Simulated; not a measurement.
# C4H3F3O2: single points with varied inputs

Aim: run C4H3F3O2 under a spread of inputs, and see what each costs and gives.

Computed with an electronic-structure code, Gaussian basis. Level: the settings change from run to run.

**1. The geometry**

The geometry comes from an earlier relaxation with PBE0-D4 in a triple-zeta def2 set; it is a stationary point, not always the lowest conformer.

SMILES `O=C(/C=C/O)C(F)(F)F`, 12 atoms, charge 0, spin multiplicity 1.

Atoms are counted from 1 here; the program's logs count them from 0.

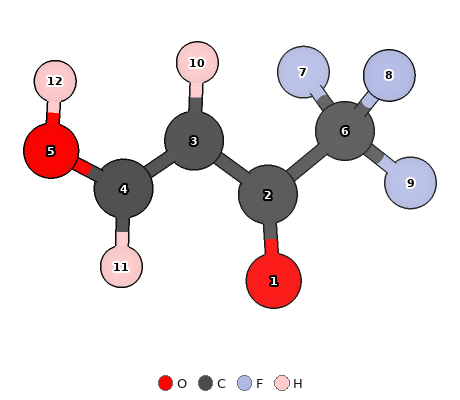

The structure; oxygen red, carbon dark grey, fluorine light blue, hydrogen pink; atoms are numbered from 1 in the order of the file.

Coordinates:

```mol
C4H3F3O2
  3D, bonds by distance, orders not assigned

 12 11  0  0  0  0  0  0  0  0999 V2000
   -1.5077   -1.2311   -0.1687 O   0  0
   -0.5549   -0.6468    0.2828 C   0  0
    0.2177    0.3908   -0.3770 C   0  0
   -0.1238    0.7696   -1.6180 C   0  0
    0.4717    1.6952   -2.3578 O   0  0
   -0.0592   -0.9978    1.7075 C   0  0
    1.2136   -1.4187    1.6646 F   0  0
   -0.0931    0.0900    2.4915 F   0  0
   -0.7917   -1.9397    2.2685 F   0  0
    1.0559    0.8392    0.1453 H   0  0
   -0.9650    0.3100   -2.1261 H   0  0
    1.2136    2.0840   -1.8786 H   0  0
  1  2  8  0
  2  3  8  0
  3  4  8  0
  4  5  8  0
  2  6  8  0
  6  7  8  0
  6  8  8  0
  6  9  8  0
  3 10  8  0
  4 11  8  0
  5 12  8  0
M  END
```

**2. B97M-V/6-31G***

Options: high accuracy.

File in.yaml:

```yaml
crystal:
  periodic: [false, false, false]
  atoms:
    - {symbol: O, position_ang: [-1.507704, -1.231132, -0.168669]}
    - {symbol: C, position_ang: [-0.554922, -0.646777, 0.282754]}
    - {symbol: C, position_ang: [0.217677, 0.390786, -0.377038]}
    - {symbol: C, position_ang: [-0.123780, 0.769610, -1.617963]}
    - {symbol: O, position_ang: [0.471694, 1.695228, -2.357757]}
    - {symbol: C, position_ang: [-0.059155, -0.997790, 1.707523]}
    - {symbol: F, position_ang: [1.213582, -1.418725, 1.664598]}
    - {symbol: F, position_ang: [-0.093063, 0.089988, 2.491495]}
    - {symbol: F, position_ang: [-0.791698, -1.939657, 2.268523]}
    - {symbol: H, position_ang: [1.055938, 0.839156, 0.145261]}
    - {symbol: H, position_ang: [-0.964996, 0.310045, -2.126086]}
    - {symbol: H, position_ang: [1.213629, 2.083969, -1.878640]}
basis:
  gaussian: {orbitals: "6-31G*"}
hamiltonian: {xc: {name: B97M-V}}
accuracy: high
output: {forces: true}
```

On the command line:

```console
> dft run in.yaml --threads 2 --pin off --events-out ev --progress --plain --max-ram 32768MiB --backend cpu
```

Log, shortened:

```text
Functional definition: B97M-V
  name "B97M-V"
  cite "Mardirossian & Head-Gordon, J. Chem. Phys. 142, 074111 (2015) doi:10.1063/1.4907719"
  cite "Becke, J. Chem. Phys. 107, 8554 (1997) doi:10.1063/1.475007"
  cite "Vydrov & Van Voorhis, J. Chem. Phys. 133, 244103 (2010) doi:10.1063/1.3521275"
  # Of w^i u^j: cxij and so on, Table III.
[...]
  gx(w, u) = cx00 + cx01*u + cx02*u^2 + (cx10 + cx11*u)*w
  gss(w, u) = css00 + css02*u^2 + css10*w + (css32*w^3 + css42*w^4)*u^2
  gos(w, u) = cos00 + cos01*u + cos03*u^3 + cos10*w + cos32*w^3*u^2
[...]
      + integral(e_c_pw_mod_opposite_spin*gos(b97_w_opposite, b97_u_opposite)) + vv10(b, c)
3173 factors; integrals over basis functions are off by at most 1.5e-8 eV
[...]
mean field -16436.57016547 eV, -604.0328124736 hartree, gradient 3.9e-8 eV, S^2 0.000000; 0 other end points of the search recorded, 0 dependent functions left out
[...]
reference -16436.57016877 eV, -604.0328125950 hartree; 35, 35 occupied and 106, 106 virtual orbitals, 3173 factors
Total energy: -16436.57016877 eV, -604.0328125950 hartree
Atom 0 at    -1.507704    -1.231132    -0.168669 Å, force    -0.673090    -0.394374    -0.354790 eV/Å
Atom 1 at    -0.554922    -0.646777     0.282754 Å, force     0.793519     0.319312     0.682132 eV/Å
Atom 2 at     0.217677     0.390786    -0.377038 Å, force    -0.009954    -0.161692     0.278355 eV/Å
Atom 3 at    -0.123780     0.769610    -1.617963 Å, force    -0.122616    -0.114169     0.011516 eV/Å
Atom 4 at     0.471694     1.695228    -2.357757 Å, force    -0.133044     0.128610    -0.448386 eV/Å
Atom 5 at    -0.059155    -0.997790     1.707523 Å, force    -0.147024     0.176637    -0.553159 eV/Å
Atom 6 at     1.213582    -1.418725     1.664598 Å, force     0.274129    -0.045605    -0.036149 eV/Å
Atom 7 at    -0.093063     0.089988     2.491495 Å, force     0.018349     0.249958     0.125678 eV/Å
Atom 8 at    -0.791698    -1.939657     2.268523 Å, force    -0.233532    -0.259247     0.103587 eV/Å
Atom 9 at     1.055938     0.839156     0.145261 Å, force     0.011063     0.008120     0.002486 eV/Å
Atom 10 at    -0.964996     0.310045    -2.126086 Å, force     0.093169     0.083933    -0.002380 eV/Å
Atom 11 at     1.213629     2.083969    -1.878640 Å, force     0.129030     0.008517     0.191109 eV/Å
Dipole moment:     0.504397     0.607477    -0.302701 e Å
```

Run time: 52 s. Hardware: 2 threads of AMD EPYC 7R13, shared host; peak memory 0.89 GiB.

Largest force 1.094 eV/Å, dipole 4.06 D.

**3. LC-wPBE/cc-pVTZ**

This run has multiplicity 3, restricted open-shell orbitals, atoms shaken by 0.08 Å.

File in.yaml:

```yaml
crystal:
  periodic: [false, false, false]
  atoms:
    - {symbol: O, position_ang: [-1.503008, -1.070446, -0.128415]}
    - {symbol: C, position_ang: [-0.576524, -0.659963, 0.228205]}
    - {symbol: C, position_ang: [0.321999, 0.412929, -0.440233]}
    - {symbol: C, position_ang: [-0.080403, 0.902553, -1.481178]}
    - {symbol: O, position_ang: [0.401956, 1.666756, -2.223339]}
    - {symbol: C, position_ang: [-0.077537, -1.040254, 1.827894]}
    - {symbol: F, position_ang: [1.138914, -1.392919, 1.547013]}
    - {symbol: F, position_ang: [-0.153505, 0.078032, 2.604649]}
    - {symbol: F, position_ang: [-0.749079, -1.863170, 2.259080]}
    - {symbol: H, position_ang: [1.077312, 0.786164, 0.124573]}
    - {symbol: H, position_ang: [-1.067294, 0.434920, -2.159398]}
    - {symbol: H, position_ang: [1.190082, 2.047365, -1.809060]}
basis:
  gaussian: {orbitals: cc-pVTZ}
magnetization: {spin_polarized: false, initial_magnetization: 2}
hamiltonian: {xc: {name: LC-wPBE}}
```

On the command line:

```console
> dft run in.yaml --threads 2 --pin off --events-out ev --progress --plain --max-ram 32768MiB --backend cuda --devices 0, --max-vram 18GiB
```

Log, shortened:

```text
Functional definition: LC-wPBE
  name "LC-wPBE"
  cite "Vydrov & Scuseria, J. Chem. Phys. 125, 234109 (2006) doi:10.1063/1.2409292"
  cite "Heyd & Scuseria, J. Chem. Phys. 120, 7274 (2004) doi:10.1063/1.1668634"
  cite "Ernzerhof & Perdew, J. Chem. Phys. 109, 3313 (1998) doi:10.1063/1.476928"
  cite "Perdew, Burke & Ernzerhof, Phys. Rev. Lett. 77, 3865 (1996) doi:10.1103/PhysRevLett.77.3865"
  parent pbe
[...]
1608 factors; their error is unknown
448 factors; integrals over basis functions are off by at most 2.4e-5 eV
[...]
mean field -16428.00888618 eV, -603.7181912629 hartree, gradient 8.4e-5 eV, S^2 2.000000; 0 other end points of the search recorded, 0 dependent functions left out
reference -16428.00888619 eV, -603.7181912631 hartree; 36, 34 occupied and 276, 278 virtual orbitals, 1608 factors
Total energy: -16428.00888619 eV, -603.7181912631 hartree
```

It took 6.5 s on 1 × H100 (card shared with other runs) with 2 threads of AMD EPYC 7R13, shared host; peak host memory 0.89 GiB.

**4. LC-wPBE/6-31G**

Options: charge -1, multiplicity 2, atoms shaken by 0.08 Å.

File in.yaml:

```yaml
crystal:
  periodic: [false, false, false]
  atoms:
    - {symbol: O, position_ang: [-1.527351, -1.120651, -0.199580]}
    - {symbol: C, position_ang: [-0.557916, -0.680260, 0.289570]}
    - {symbol: C, position_ang: [0.099948, 0.453019, -0.359819]}
    - {symbol: C, position_ang: [-0.126014, 0.581927, -1.686972]}
    - {symbol: O, position_ang: [0.590352, 1.748554, -2.089129]}
    - {symbol: C, position_ang: [-0.071380, -0.910153, 1.669513]}
    - {symbol: F, position_ang: [1.354484, -1.343561, 1.763610]}
    - {symbol: F, position_ang: [-0.220582, 0.145996, 2.526987]}
    - {symbol: F, position_ang: [-0.797139, -1.906262, 2.246668]}
    - {symbol: H, position_ang: [1.109035, 0.848909, 0.250283]}
    - {symbol: H, position_ang: [-1.071209, 0.327079, -2.126941]}
    - {symbol: H, position_ang: [1.281915, 2.093975, -1.872695]}
basis:
  gaussian: {orbitals: 6-31G}
total_charge: -1
magnetization: {spin_polarized: true, initial_magnetization: 1}
hamiltonian: {xc: {name: LC-wPBE}}
output: {forces: true}
```

On the command line:

```console
> dft run in.yaml --threads 2 --pin off --events-out ev --progress --plain --max-ram 32768MiB --backend cpu
```

Log, shortened:

```text
Functional definition: LC-wPBE
  name "LC-wPBE"
  cite "Vydrov & Scuseria, J. Chem. Phys. 125, 234109 (2006) doi:10.1063/1.2409292"
  cite "Heyd & Scuseria, J. Chem. Phys. 120, 7274 (2004) doi:10.1063/1.1668634"
  cite "Ernzerhof & Perdew, J. Chem. Phys. 109, 3313 (1998) doi:10.1063/1.476928"
  cite "Perdew, Burke & Ernzerhof, Phys. Rev. Lett. 77, 3865 (1996) doi:10.1103/PhysRevLett.77.3865"
  parent pbe
[...]
1261 factors; their error is unknown
433 factors; integrals over basis functions are off by at most 1.3e-5 eV
[...]
mean field -16423.03181135 eV, -603.5352871363 hartree, gradient 1.6e-5 eV, S^2 0.812782; 0 other end points of the search recorded, 0 dependent functions left out
[...]
reference -16423.03181135 eV, -603.5352871364 hartree; 36, 35 occupied and 51, 52 virtual orbitals, 1261 factors
Total energy: -16423.03181135 eV, -603.5352871364 hartree
[...]
Atom 2 at     0.099948     0.453019    -0.359819 Å, force     2.628239    -3.429659     4.416800 eV/Å
Atom 3 at    -0.126014     0.581927    -1.686972 Å, force     2.352777     3.244209     1.191384 eV/Å
Atom 4 at     0.590352     1.748554    -2.089129 Å, force   -14.509497    -5.350207    -7.985002 eV/Å
Atom 5 at    -0.071380    -0.910153     1.669513 Å, force     0.606757    -1.669797    -0.691998 eV/Å
Atom 6 at     1.354484    -1.343561     1.763610 Å, force    -1.925808     0.939730     0.127471 eV/Å
Atom 7 at    -0.220582     0.145996     2.526987 Å, force     0.779314     0.979886     0.660644 eV/Å
Atom 8 at    -0.797139    -1.906262     2.246668 Å, force    -0.161974    -1.188772     0.707926 eV/Å
Atom 9 at     1.109035     0.848909     0.250283 Å, force    -2.827759    -0.659036    -2.159408 eV/Å
Atom 10 at    -1.071209     0.327079    -2.126941 Å, force     0.063572     0.193352    -0.709360 eV/Å
Atom 11 at     1.281915     2.093975    -1.872695 Å, force    12.967879     5.176878     5.094290 eV/Å
Dipole moment:     0.533611     0.198537     0.490790 e Å
```

Run time: 4.2 s. Hardware: 2 threads of AMD EPYC 7R13, shared host; peak memory 0.27 GiB.

Largest force 17.404 eV/Å, ⟨S²⟩ 0.813.

**5. r2SCAN50/ANO-RCC-VTZP**

Set apart from the defaults: density fitting with def2-universal-jkfit.

File in.yaml:

```yaml
crystal:
  periodic: [false, false, false]
  atoms:
    - {symbol: O, position_ang: [-1.507704, -1.231132, -0.168669]}
    - {symbol: C, position_ang: [-0.554922, -0.646777, 0.282754]}
    - {symbol: C, position_ang: [0.217677, 0.390786, -0.377038]}
    - {symbol: C, position_ang: [-0.123780, 0.769610, -1.617963]}
    - {symbol: O, position_ang: [0.471694, 1.695228, -2.357757]}
    - {symbol: C, position_ang: [-0.059155, -0.997790, 1.707523]}
    - {symbol: F, position_ang: [1.213582, -1.418725, 1.664598]}
    - {symbol: F, position_ang: [-0.093063, 0.089988, 2.491495]}
    - {symbol: F, position_ang: [-0.791698, -1.939657, 2.268523]}
    - {symbol: H, position_ang: [1.055938, 0.839156, 0.145261]}
    - {symbol: H, position_ang: [-0.964996, 0.310045, -2.126086]}
    - {symbol: H, position_ang: [1.213629, 2.083969, -1.878640]}
basis:
  gaussian: {orbitals: ANO-RCC-VTZP, fitting: {mean_field: def2-universal-jkfit}}
hamiltonian: {xc: {name: r2SCAN50}}
```

On the command line:

```console
> dft run in.yaml --threads 2 --pin off --events-out ev --progress --plain --max-ram 32768MiB --backend cuda --devices 0, --max-vram 18GiB
```

Log, shortened:

```text
Functional definition: r2SCAN50
  name "r2SCAN50"
  cite "Bursch, Neugebauer, Ehlert & Grimme, J. Chem. Phys. 156, 134105 (2022) doi:10.1063/5.0086040"
  cite "Furness, Kaplan, Ning, Perdew & Sun, J. Phys. Chem. Lett. 11, 8208 (2020) doi:10.1021/acs.jpclett.0c02405"
  cite "Furness, Kaplan, Ning, Perdew & Sun, J. Phys. Chem. Lett. 11, 9248 (2020) doi:10.1021/acs.jpclett.0c03077"
  parent r2scan
[...]
739 factors; integrals over basis functions are off by at most 4.9e-1 eV
[...]
mean field -16447.95748966 eV, -604.4512889191 hartree, gradient 8.5e-6 eV, S^2 0.000000; 0 other end points of the search recorded, 0 dependent functions left out
reference -16447.95750431 eV, -604.4512894574 hartree; 35, 35 occupied and 277, 277 virtual orbitals, 739 factors
Total energy: -16447.95750431 eV, -604.4512894574 hartree
Relativity: scalar
```

Wall time 5.5 s (1 × H100 (card shared with other runs) with 2 threads of AMD EPYC 7R13, shared host); peak host memory 0.93 GiB.

(Continued in part 2 of 2.)
